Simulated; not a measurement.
# N_i (9-fold void) (+1) in a 120-atom cell of Be3N2 (P6_3/mmc)

Wanted: the geometry of N_i (9-fold void) at charge +1 in Be3N2 (P6_3/mmc), and the states that it brings. We take a cell of 120 host atoms with 1 N put in.

Program: an electronic-structure code. Level of theory: plane-wave PAW DFT, PBEsol; relaxation and single points of a defect supercell at fixed charge in a uniform background. Results are calculated unless marked as measured.

## Step 1: Set-up

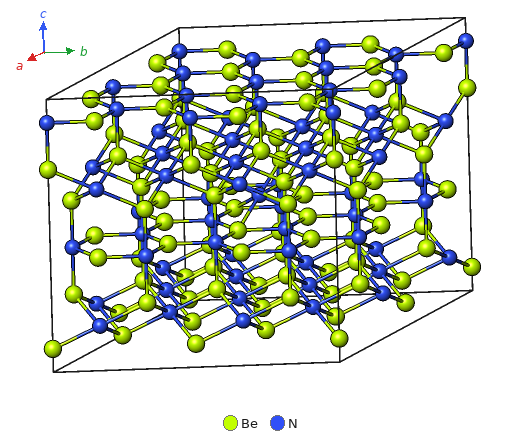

Start, viewed slightly off an axis; beryllium green, nitrogen blue. Some periodic images of atoms are drawn too.

The cell holds 121 atoms: 72 Be and 49 N. Cell: a = 9.829 Å, b = 9.829 Å, c = 9.710 Å, α = 90.0°, β = 90.0°, γ = 120.0°. It derives from Be3N2 (space group P6_3/mmc). Nearest the centre at fractional (0.500, 0.833, 0.836): N121 at 0.00 Å, N118 at 1.84 Å, Be107 at 1.84 Å, Be48 at 1.84 Å, N60 at 1.84 Å, N89 at 1.84 Å, Be76 at 1.84 Å, Be97 at 1.84 Å. The cell carries charge +1.

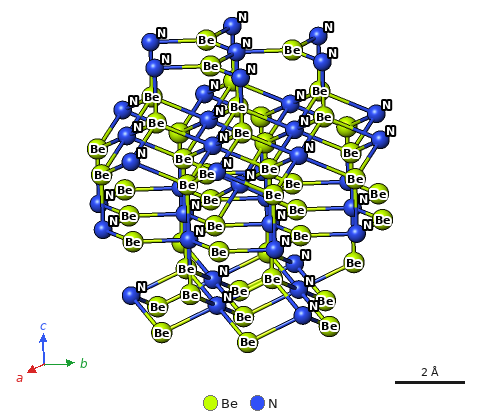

The atoms within 5 Å of the centre.

Screening for the image-charge correction: ε∞ = (4.54, 4.54, 5.47), ε0 = (11.71, 11.71, 32.82), from a response run on this crystal (DFPT, PBEsol) at that run's own cell.

The cell's shortest repeat is 9.7 Å.

## Step 2: Relaxing the atoms, PBEsol

Each atom starts 0.05 Å or so off its site in a random direction: a symmetric start keeps its symmetry, and would miss off-centre moves and Jahn–Teller distortions. Forces are taken at one point at (¼, ¼, ¼). The cell holds 1 electron fewer than the neutral one, with a uniform background that keeps it neutral on the whole.

A first try with fixed occupations did not converge (100 cycles in all, 43 s). This run has a Fermi–Dirac width of 0.01 eV.

Contents of qp1.relax_smeared/input.yaml:

```yaml
crystal:
  lattice:
    - [8.51188336, 4.91433815, 0.0]
    - [-8.51188336, 4.91433815, 0.0]
    - [0.0, 0.0, 9.71005664]
  atoms:
    - { symbol: Be, position: [0.0, 0.33333333, 0.07824696] }
    - { symbol: Be, position: [0.16666667, 0.16666667, 0.07824696] }
    - { symbol: Be, position: [0.33333333, 0.0, 0.07824696] }
    - { symbol: Be, position: [0.0, 0.16666667, 0.57824696] }
    - { symbol: Be, position: [0.16666667, 0.0, 0.57824696] }
    - { symbol: Be, position: [0.33333333, 0.33333333, 0.57824696] }
    - { symbol: Be, position: [0.0, 0.16666667, 0.92175304] }
    - { symbol: Be, position: [0.16666667, 0.0, 0.92175304] }
    - { symbol: Be, position: [0.33333333, 0.33333333, 0.92175304] }
    - { symbol: Be, position: [0.0, 0.33333333, 0.42175304] }
    - { symbol: Be, position: [0.16666667, 0.16666667, 0.42175304] }
    - { symbol: Be, position: [0.33333333, 0.0, 0.42175304] }
    - { symbol: Be, position: [0.0, 0.0, 0.25] }
    - { symbol: Be, position: [0.16666667, 0.33333333, 0.25] }
    - { symbol: Be, position: [0.33333333, 0.16666667, 0.25] }
    - { symbol: Be, position: [0.0, 0.0, 0.75] }
    - { symbol: Be, position: [0.16666667, 0.33333333, 0.75] }
    - { symbol: Be, position: [0.33333333, 0.16666667, 0.75] }
    - { symbol: "N", position: [0.0, 0.0, 0.0] }
    - { symbol: "N", position: [0.16666667, 0.33333333, 0.0] }
    - { symbol: "N", position: [0.33333333, 0.16666667, 0.0] }
    - { symbol: "N", position: [0.0, 0.0, 0.5] }
    - { symbol: "N", position: [0.16666667, 0.33333333, 0.5] }
    - { symbol: "N", position: [0.33333333, 0.16666667, 0.5] }
    - { symbol: "N", position: [0.0, 0.33333333, 0.25] }
    - { symbol: "N", position: [0.16666667, 0.16666667, 0.25] }
    - { symbol: "N", position: [0.33333333, 0.0, 0.25] }
    - { symbol: "N", position: [0.0, 0.16666667, 0.75] }
    - { symbol: "N", position: [0.16666667, 0.0, 0.75] }
    - { symbol: "N", position: [0.33333333, 0.33333333, 0.75] }
    - { symbol: Be, position: [0.0, 0.83333333, 0.07824696] }
    - { symbol: Be, position: [0.16666667, 0.66666667, 0.07824696] }
    - { symbol: Be, position: [0.33333333, 0.5, 0.07824696] }
    - { symbol: Be, position: [0.0, 0.66666667, 0.57824696] }
    - { symbol: Be, position: [0.16666667, 0.5, 0.57824696] }
    - { symbol: Be, position: [0.33333333, 0.83333333, 0.57824696] }
    - { symbol: Be, position: [0.0, 0.66666667, 0.92175304] }
    - { symbol: Be, position: [0.16666667, 0.5, 0.92175304] }
    - { symbol: Be, position: [0.33333333, 0.83333333, 0.92175304] }
    - { symbol: Be, position: [0.0, 0.83333333, 0.42175304] }
    - { symbol: Be, position: [0.16666667, 0.66666667, 0.42175304] }
    - { symbol: Be, position: [0.33333333, 0.5, 0.42175304] }
    - { symbol: Be, position: [0.0, 0.5, 0.25] }
    - { symbol: Be, position: [0.16666667, 0.83333333, 0.25] }
    - { symbol: Be, position: [0.33333333, 0.66666667, 0.25] }
    - { symbol: Be, position: [0.0, 0.5, 0.75] }
    - { symbol: Be, position: [0.16666667, 0.83333333, 0.75] }
    - { symbol: Be, position: [0.33333333, 0.66666667, 0.75] }
    - { symbol: "N", position: [0.0, 0.5, 0.0] }
    - { symbol: "N", position: [0.16666667, 0.83333333, 0.0] }
    - { symbol: "N", position: [0.33333333, 0.66666667, 0.0] }
    - { symbol: "N", position: [0.0, 0.5, 0.5] }
    - { symbol: "N", position: [0.16666667, 0.83333333, 0.5] }
    - { symbol: "N", position: [0.33333333, 0.66666667, 0.5] }
    - { symbol: "N", position: [0.0, 0.83333333, 0.25] }
    - { symbol: "N", position: [0.16666667, 0.66666667, 0.25] }
    - { symbol: "N", position: [0.33333333, 0.5, 0.25] }
    - { symbol: "N", position: [0.0, 0.66666667, 0.75] }
    - { symbol: "N", position: [0.16666667, 0.5, 0.75] }
    - { symbol: "N", position: [0.33333333, 0.83333333, 0.75] }
    - { symbol: Be, position: [0.5, 0.33333333, 0.07824696] }
    - { symbol: Be, position: [0.66666667, 0.16666667, 0.07824696] }
    - { symbol: Be, position: [0.83333333, 0.0, 0.07824696] }
    - { symbol: Be, position: [0.5, 0.16666667, 0.57824696] }
    - { symbol: Be, position: [0.66666667, 0.0, 0.57824696] }
    - { symbol: Be, position: [0.83333333, 0.33333333, 0.57824696] }
    - { symbol: Be, position: [0.5, 0.16666667, 0.92175304] }
    - { symbol: Be, position: [0.66666667, 0.0, 0.92175304] }
    - { symbol: Be, position: [0.83333333, 0.33333333, 0.92175304] }
    - { symbol: Be, position: [0.5, 0.33333333, 0.42175304] }
    - { symbol: Be, position: [0.66666667, 0.16666667, 0.42175304] }
    - { symbol: Be, position: [0.83333333, 0.0, 0.42175304] }
    - { symbol: Be, position: [0.5, 0.0, 0.25] }
    - { symbol: Be, position: [0.66666667, 0.33333333, 0.25] }
    - { symbol: Be, position: [0.83333333, 0.16666667, 0.25] }
    - { symbol: Be, position: [0.5, 0.0, 0.75] }
    - { symbol: Be, position: [0.66666667, 0.33333333, 0.75] }
    - { symbol: Be, position: [0.83333333, 0.16666667, 0.75] }
    - { symbol: "N", position: [0.5, 0.0, 0.0] }
    - { symbol: "N", position: [0.66666667, 0.33333333, 0.0] }
    - { symbol: "N", position: [0.83333333, 0.16666667, 0.0] }
    - { symbol: "N", position: [0.5, 0.0, 0.5] }
    - { symbol: "N", position: [0.66666667, 0.33333333, 0.5] }
    - { symbol: "N", position: [0.83333333, 0.16666667, 0.5] }
    - { symbol: "N", position: [0.5, 0.33333333, 0.25] }
    - { symbol: "N", position: [0.66666667, 0.16666667, 0.25] }
    - { symbol: "N", position: [0.83333333, 0.0, 0.25] }
    - { symbol: "N", position: [0.5, 0.16666667, 0.75] }
    - { symbol: "N", position: [0.66666667, 0.0, 0.75] }
    - { symbol: "N", position: [0.83333333, 0.33333333, 0.75] }
    - { symbol: Be, position: [0.5, 0.83333333, 0.07824696] }
    - { symbol: Be, position: [0.66666667, 0.66666667, 0.07824696] }
    - { symbol: Be, position: [0.83333333, 0.5, 0.07824696] }
    - { symbol: Be, position: [0.5, 0.66666667, 0.57824696] }
    - { symbol: Be, position: [0.66666667, 0.5, 0.57824696] }
    - { symbol: Be, position: [0.83333333, 0.83333333, 0.57824696] }
    - { symbol: Be, position: [0.5, 0.66666667, 0.92175304] }
    - { symbol: Be, position: [0.66666667, 0.5, 0.92175304] }
    - { symbol: Be, position: [0.83333333, 0.83333333, 0.92175304] }
    - { symbol: Be, position: [0.5, 0.83333333, 0.42175304] }
    - { symbol: Be, position: [0.66666667, 0.66666667, 0.42175304] }
    - { symbol: Be, position: [0.83333333, 0.5, 0.42175304] }
    - { symbol: Be, position: [0.5, 0.5, 0.25] }
    - { symbol: Be, position: [0.66666667, 0.83333333, 0.25] }
    - { symbol: Be, position: [0.83333333, 0.66666667, 0.25] }
    - { symbol: Be, position: [0.5, 0.5, 0.75] }
    - { symbol: Be, position: [0.66666667, 0.83333333, 0.75] }
    - { symbol: Be, position: [0.83333333, 0.66666667, 0.75] }
    - { symbol: "N", position: [0.5, 0.5, 0.0] }
    - { symbol: "N", position: [0.66666667, 0.83333333, 0.0] }
    - { symbol: "N", position: [0.83333333, 0.66666667, 0.0] }
    - { symbol: "N", position: [0.5, 0.5, 0.5] }
    - { symbol: "N", position: [0.66666667, 0.83333333, 0.5] }
    - { symbol: "N", position: [0.83333333, 0.66666667, 0.5] }
    - { symbol: "N", position: [0.5, 0.83333333, 0.25] }
    - { symbol: "N", position: [0.66666667, 0.66666667, 0.25] }
    - { symbol: "N", position: [0.83333333, 0.5, 0.25] }
    - { symbol: "N", position: [0.5, 0.66666667, 0.75] }
    - { symbol: "N", position: [0.66666667, 0.5, 0.75] }
    - { symbol: "N", position: [0.83333333, 0.83333333, 0.75] }
    - { symbol: "N", position: [0.5, 0.833333, 0.835757] }
  host:
    repeats: [2, 2, 1]
    atoms:
      - { symbol: Be, position: [0.0, 0.66666667, 0.07824696] }
      - { symbol: Be, position: [0.33333333, 0.33333333, 0.07824696] }
      # ... 28 more atoms of the perfect host
total_charge: 1
basis:
  ecutwfc: 420
  xc_grid: 2
hamiltonian:
  xc: pbesol
kpoints:
  mp_grid: { grid: [1, 1, 1], shift: [0.25, 0.25, 0.25] }
scf:
  occupations: { method: fermi_dirac, width: 0.01 }
  max_iter: 100
output:
  forces: true
  charged_corrections:
    epsilon: [4.54, 4.54, 5.47]
    static_epsilon: [11.71, 11.71, 32.82]
    defect_position: [0.5, 0.833333, 0.835757]
relax:
  f_tol: 0.02
  max_steps: 80
  random_displacement: { amplitude: 0.05, seed: 1654 }
checkpoint:
  write: "../qp1.relax_smeared.run"
  compress: false
  write_wavefunctions: true
  write_every: 100000
```

Run with:

```
$ dft run input.yaml --threads 4 --pin off --max-ram 7536MiB --backend cpu --events-out ev --progress --plain --runs-dir out
```

Numbers of over 12 decimals in the logs are rounded to 6 here.

The log of the run:

```text
[... repeated set-up lines and file paths are left out, and long positions are rounded to six places ...]
Engine: dft, x86_64-unknown-linux-gnu
Pseudopotentials: kind: paw
Pseudopotential: Be, paw, valence charge 2, recommended cutoff 420 eV (normal), Be.paw
Pseudopotential: N, paw, valence charge 5, recommended cutoff 420 eV (normal), N.paw
Functional definition: PBEsol
  exchange = pbesol_x
  correlation = pbesol_c
Crystal: 121 atoms, lattice volume = 812.349 Å³
Basis set: ecut = 420 eV, 15933 PW (Γ), exchange–correlation on 144×144×144 points (8 copies of the dense FFT grid, shifted against one another)
Bands: 315, of which v1, the nominal top of the filled ones, is band 194 counted from 1 (193 counted from 0)
Symmetry: 1 space group operations
k-points: 1
Non-local potential: Be, projectors of the file, l = 0: 2, l = 1: 2, l = 2: 1
Non-local potential: N, projectors of the file, l = 0: 2, l = 1: 2, l = 2: 1
PAW form: soft (Blöchl's): semilocal exchange-correlation on the pseudo side does not see the compensation charge
PAW frozen core: Be, regenerated for the run's functional, and the local potential with it (the file was generated under x = pbe(κ = 0.804, μ = 0.219515), c = pbe(β = 0.066725))
PAW frozen core: N, regenerated for the run's functional, and the local potential with it (the file was generated under x = pbe(κ = 0.804, μ = 0.219515), c = pbe(β = 0.066725))
PAW one-centre angular grid: Be, 110 points (default); XC on 64 Gauss nodes
PAW one-centre angular grid: N, 110 points (default); XC on 64 Gauss nodes
Initial density: superposition of atomic densities (neutral atoms scaled as one to the charged cell's electrons: chi_scale 0, normalization atom), corrected by the library's trained network
Initial wavefunctions: pseudopotential atomic-orbital guess
Functional: x = pbesol(κ = 0.804, μ = 0.123457), c = pbesol(β = 0.046)
SCF iter   1: F=—  HF=-25180.106630 eV  |F-HF|=—  |Δ(HF+E_count)|=         —  Δρ=1.41e-2  dr2=1.44e0  ethr=1.77e-3  ⟨swp⟩=8.0  Hψ=1628  notcnv=0  defer=104
preconditioner: auto → Resta (q_TF=auto, 2.412 Å⁻¹)  ε∞=4.0  [insulator: Δε(μ)=0.082 eV  Ē_g=14.877 eV  σ=0.010 eV  W_gap=0.97  n_scr=198 (ndim 8)  ℏωp=25.7 eV  f_vac=0.000  D(μ)=6.54/eV (n_scr^D=20)  ε∞_Penn≈4.0]
SCF iter   2: F=—  HF=-25180.010180 eV  |F-HF|=—  |Δ(HF+E_count)|=   9.65e-2  Δρ=2.41e-2  dr2=2.88e0  ethr=3.71e-4  ⟨swp⟩=2.0  Hψ=568  notcnv=0  defer=110
SCF iter   3: F=—  HF=-25179.932848 eV  |F-HF|=—  |Δ(HF+E_count)|=   7.73e-2  Δρ=1.23e-2  dr2=7.53e-1  ethr=3.71e-4  ⟨swp⟩=2.0  Hψ=206  notcnv=0  defer=110
SCF iter   4: F=—  HF=-25179.881898 eV  |F-HF|=—  |Δ(HF+E_count)|=   5.10e-2  Δρ=8.15e-3  dr2=3.09e-1  ethr=1.94e-4  ⟨swp⟩=2.0  Hψ=206  notcnv=0  defer=110
SCF iter   5: F=—  HF=-25179.858163 eV  |F-HF|=—  |Δ(HF+E_count)|=   2.37e-2  Δρ=5.60e-3  dr2=1.51e-1  ethr=7.95e-5  ⟨swp⟩=2.0  Hψ=217  notcnv=0  defer=110
SCF iter   6: F=—  HF=-25179.854351 eV  |F-HF|=—  |Δ(HF+E_count)|=   3.81e-3  Δρ=2.50e-3  dr2=3.54e-2  ethr=3.89e-5  ⟨swp⟩=1.0  Hψ=363  notcnv=0  defer=110
SCF iter   7: F=—  HF=-25179.855533 eV  |F-HF|=—  |Δ(HF+E_count)|=   1.18e-3  Δρ=5.54e-3  dr2=1.58e-1  ethr=9.13e-6  ⟨swp⟩=2.0  Hψ=410  notcnv=0  defer=110  recentre
SCF iter   8: F=—  HF=-25179.851754 eV  |F-HF|=—  |Δ(HF+E_count)|=   3.78e-3  Δρ=2.23e-3  dr2=2.55e-2  ethr=9.13e-6  ⟨swp⟩=2.0  Hψ=206  notcnv=0  defer=110
SCF iter   9: F=—  HF=-25179.851289 eV  |F-HF|=—  |Δ(HF+E_count)|=   4.65e-4  Δρ=1.43e-3  dr2=9.40e-3  ethr=6.58e-6  ⟨swp⟩=1.0  Hψ=205  notcnv=0  defer=110
SCF iter  10: F=—  HF=-25179.851054 eV  |F-HF|=—  |Δ(HF+E_count)|=   2.35e-4  Δρ=1.14e-3  dr2=7.58e-3  ethr=2.42e-6  ⟨swp⟩=1.0  Hψ=205  notcnv=0  defer=110
SCF iter  11: F=—  HF=-25179.850957 eV  |F-HF|=—  |Δ(HF+E_count)|=   9.67e-5  Δρ=7.00e-4  dr2=2.93e-3  ethr=1.95e-6  ⟨swp⟩=1.0  Hψ=205  notcnv=0  defer=110
[...]
relax step  18: F+E_penalty+E_count = -25189.14587371 eV  Δ(F+E_penalty+E_count) = -1.445e-4 eV  max|allowed force component| = 4.295e-2 eV/Å  Δτ_max = 0.0034 Å  (6 SCF iters, dr2 threshold 9.84e-7 eV, accepted)
relax step  20: F+E_penalty+E_count = -25189.14600974 eV  Δ(F+E_penalty+E_count) = -6.912e-11 eV  max|allowed force component| = 1.025e-2 eV/Å  Δτ_max = 0.0000 Å  (7 SCF iters, accepted)
NSCF: frozen V_eff on 1 k-points
[...]
SCF converged after 7 iterations
Free energy (F): -25189.146010 eV
Harris-Foulkes:  -25189.146010 eV  (|F-HF|=1.82e-11)
Internal energy: -25189.146010 eV  (E = F + TS)
E sigma→0 (E₀):  -25189.146010 eV
Fermi energy:    9.126824 eV
--- Per-component energies (eV) ---
  E_band       = 688.478593
  E_kinetic    = 8105.279050
  E_local      = -9958.907870  (includes V_loc(G=0)·N_el)
  E_nonlocal   = 2569.346784
  E_hartree    = 3168.880625
  E_xc         = -4390.135149
  E_vxc        = -5302.987034  (∫ρ·V_xc dr)
  E_paw        = -10144.461720  (= ΣΔE_a)
  E_vpaw       = -1062.018256  (= ΣTr[D̂ρ^β])
  E_aug_tail   = 0.004719  (compensation charges beyond the density's cutoff)
  E_ewald      = -14541.215547
  E_core_change = 2.063098  (= ΣΔE_core)
  E_smearing   = -0.000000  (= −TS)
  E_closure    = 0.000000  (closes the sum)
  E_deformation_potential = 18.821189  (in the stress; not in F)
  Σ components = -25189.146010   (vs F -25189.146010, Δ=0.00e0)
--- Forces (eV/Å), atoms counted from 1 ---
  atom   1  Be     0.00008165    -0.00020153     0.00027682
  atom   2  Be     0.00024401    -0.00013889     0.00012055
  [... 36 atoms left out ...]
  atom  39  Be    -0.00031894    -0.00009812    -0.00132834
  [... 8 atoms left out ...]
  atom  48  Be    -0.00039620    -0.00093239    -0.00039605
  [... 11 atoms left out ...]
  atom  60  N      0.00044872     0.00078379     0.00101792
  [... 7 atoms left out ...]
  atom  68  Be    -0.00030945     0.00078371    -0.00246815
  [... 7 atoms left out ...]
  atom  76  Be    -0.00064355     0.00182113    -0.00178619
  [... 12 atoms left out ...]
  atom  89  N     -0.00648142    -0.00761404    -0.01001848
  [... 7 atoms left out ...]
  atom  97  Be     0.00010679    -0.00049104     0.00042480
  [... 9 atoms left out ...]
  atom 107  Be    -0.00244386    -0.00002314     0.00196201
  [... 10 atoms left out ...]
  atom 118  N      0.00161593    -0.00223110    -0.00010004
  [... 2 atoms left out ...]
  atom 121  N      0.00364946     0.00314090     0.01025020
  max |Σ_I F_I| component: 2.25e-5 eV/Å
--- Charged-cell corrections in eV (Makov–Payne, q = +1.000 e, ε = [11.710, 11.710, 32.820]) ---
  F (periodic)     = -25189.146010  (uncorrected; the corrections below are reported, never added to it)
  E_corr1          = +0.124288  (monopole, q²α_M/2ε̄L, of the cell on which ε is isotropic)
  F Makov-Payne    = -25189.021722  (F + E_corr1; no measured alignment; for a localised charge, not one spread in a band: unchecked)
  no potential alignment in this run, which stands beside a crystal: run the host's input off dft write-host-input, and read the two finished runs by dft place-levels (neither reads a slab, a wire or a sheet, whose cell leaves a vacuum)
--- Band table (eV) ---
  k-point 0: bands = ["-12.5360", "-8.1011", "-7.8471", "-7.8246", [... 307 left out ...] "19.6185", "19.7064", "19.7147", "19.7515"]
--- Relaxed structure (20 steps of the walk, 20 accepted, 0 SCFs on fresh bases) ---
  F+E_penalty+E_count = -25189.14600974 eV   max|allowed force component| = 1.025e-2 eV/Å
  atoms:
    - { symbol: Be, position: [-0.006992, 0.326740, 0.077260] }
    - { symbol: Be, position: [0.169078, 0.163671, 0.079446] }
    [... 36 atoms left out ...]
    - { symbol: Be, position: [0.336912, 0.837933, 0.922191] }
    [... 8 atoms left out ...]
    - { symbol: Be, position: [0.330264, 0.661473, 0.765551] }
    [... 11 atoms left out ...]
    - { symbol: N, position: [0.333965, 0.830619, 0.748948] }
    [... 7 atoms left out ...]
    - { symbol: Be, position: [0.657157, -0.013680, 0.953105] }
    [... 7 atoms left out ...]
    - { symbol: Be, position: [0.487481, -0.002082, 0.710039] }
    [... 12 atoms left out ...]
    - { symbol: N, position: [0.707567, 0.055106, 0.710789] }
    [... 7 atoms left out ...]
    - { symbol: Be, position: [0.500057, 0.659928, 0.921710] }
    [... 9 atoms left out ...]
    - { symbol: Be, position: [0.650143, 0.799029, 0.719842] }
    [... 10 atoms left out ...]
    - { symbol: N, position: [0.486241, 0.645350, 0.748765] }
    [... 2 atoms left out ...]
    - { symbol: N, position: [0.638247, 0.940224, 0.792894] }
```

Run time: 2.6 min. Hardware: 4 threads of Intel Xeon Platinum 8488C (Sapphire Rapids), shared host; peak memory 1.8 GiB.

(Continued in part 2 of 2.)

[Logs are printed without paths, hosts, clocks, repeated set-up lines and the standing remarks that a program may print on its own settings, such as how far it seeks lower states.]

[Hosts, paths, dates, database ids (printed as entryN), source tags and the programs' standing remarks are cut or masked in the printed files.]

[A defect's name tells the site on which it was built; relaxed atoms can leave that site.]

[For some hosts the program warned that the k-mesh of the response run may be too coarse for force constants and the static dielectric constant; such warnings are not shown here.]
